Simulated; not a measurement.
# Run report: GdNi, single-point calculation (part 1 of 2)

- system: GdNi (Cmcm, 4 atoms in the cell)
- method: DFT, PBE, PAW with the program's default frozen-core files, scalar-relativistic, spin-polarised

The structure derives from an entry of the Crystallography Open Database. It belongs to a series of runs on one base structure; here: total moment held at 18.71 μB, PAW files. Figures and captions count atoms from 1; the log counts them from 0 in places.

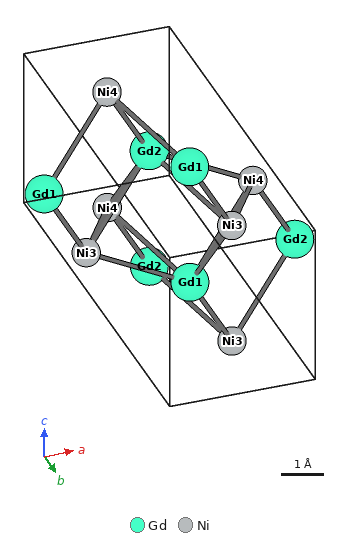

Figure 1. The input geometry (ball-and-stick view of the cell 2 times as large as that of the calculation, set on its symmetry axes, seen at an oblique angle; atoms are numbered from 1 in the order of the input). An atom can appear more than once, as a periodic image.

Input
```yaml
crystal:
  lattice:
    - [1.889, -5.1825, 0.0]
    - [1.889, 5.1825, 0.0]
    - [0.0, 0.0, 4.221]
  atoms:
    - { symbol: Gd, position: [0.86, 0.14, 0.25], spin: 9.355 }
    - { symbol: Gd, position: [0.14, 0.86, 0.75], spin: 9.355 }
    - { symbol: Ni, position: [0.572, 0.428, 0.25] }
    - { symbol: Ni, position: [0.428, 0.572, 0.75] }
magnetization:
  spin_polarized: true
  initial_magnetization: 18.71
  spin_locking: { lock_magnetization: hard }
kpoints:
  mp_grid: { grid: [7, 7, 6] }
scf:
  occupations: { method: fermi_dirac, width: 0.05 }
hamiltonian:
  xc: pbe
  pseudopotentials: { kind: paw }
output:
  forces: true
  stress: true
  eigenvalues: true
  write_density: true
  write_potential: true
  elf: true
  volumetric_format: npy
```

Run on 2 threads of Arm Neoverse V2, 24 GiB of memory available, shared host.

Launched with:
```bash
dft run input.yaml --threads 2 --pin off --max-ram 6144MiB --backend cpu --events-out ev --progress --plain --runs-dir out
```

The program's output
```
Warning: where an SCF of this run starts from atoms to list the orders of its open shells, Gd (sites 0, 1, from 0) starts with 6.64 μB on its 4f shell and 0.64 μB on its 5d shell, in the place of the 9.36 μB that the deck gives it: its open shells can hold no more by Hund's first rule. To start from spheres of the given moment, type scf.initial_density.shell_occupations: []
Warning: output.stress: scf.convergence.dr2_threshold = 1e-7 eV (the SCF's general default) is looser than the 4e-10 eV advised for a printed stress (1e-10 eV for each atom of the cell: 4). What an SCF threshold leaves in a stress goes as its square root, and in the free energy as the threshold itself, and one threshold admits the most on a small cell: of the crystals measured, under no hybrid functional and no lock of the moments, on runs that ended without the residual-converged pass, on stresses that held no estimate of that error, the worst erred by over 100 MPa in a component at 1e-7 eV an atom and by under 5 at 1e-10. Set scf.convergence.dr2_threshold to 4e-10 eV or tighter. The threshold is an SCF's pass mark: one that does not reach it within its budget of iterations ends unconverged, or closes short of it on a stop that the run arms, and scf.convergence.dr2_threshold's page says what that costs each kind of run
Engine: dft, aarch64-unknown-linux-gnu
Pseudopotentials: kind: paw
Pseudopotential: Gd, paw, valence charge 18, recommended cutoff 420 eV (normal), Gd.paw
Pseudopotential: Ni, paw, valence charge 18, recommended cutoff 420 eV (normal), Ni.paw
Functional definition: PBE
  parameter kappa = 0.804
  parameter beta = 0.06672455060314922
  exchange = pbe_x(kappa = kappa, mu = beta*pi^2/3)
  correlation = pbe_c(beta = beta)
Crystal: 4 atoms, lattice volume = 82.645 Å³
Basis set: ecut = 420 eV, 1637 PW (Γ), exchange–correlation on 80×80×60 points (8 copies of the dense FFT grid, shifted against one another)
Bands: 55, of which v1, the nominal top of the filled ones, is band 36 counted from 1 (35 counted from 0)
Symmetry: 8 space group operations
Space group: Cmcm (ITA 63), of the structure as read, at distance tolerance 4.4e-5 Å
Magnetic group: BNS 63.457 (UNI 555), of the structure as read, at distance tolerance 4.4e-5 Å
k-points: 64 of 294
Non-local potential: Gd, projectors of the file, l = 0: 3, l = 1: 2, l = 2: 2, l = 3: 3
Non-local potential: Ni, projectors of the file, l = 0: 3, l = 1: 2, l = 2: 3, l = 3: 1
PAW form: soft (Blöchl's): semilocal exchange-correlation on the pseudo side does not see the compensation charge
PAW one-centre angular grid: Gd, 590 points (default); XC on 64 Gauss nodes
PAW one-centre angular grid: Ni, 590 points (default); XC on 64 Gauss nodes
Initial density: superposition of atomic densities (chi_scale 0.1, normalization cell)
Starting moments: Σ|m| = 18.71 μB on 2 of 4 sites
Initial wavefunctions: pseudopotential atomic-orbital guess
Functional: x = pbe(κ = 0.804, μ = 0.2195149727645171), c = pbe(β = 0.06672455060314922)
iter 1 solved again at ethr=2.59e-3 eV; its pass at ethr=3.10e-3 eV (dr2=1.86e0 eV) is discarded
```

Timing: the run behind this (4 atoms in its input) took 64 s (wall time) on 2 threads of Arm Neoverse V2. The machine was shared, so the time is rough. The program was a development build.
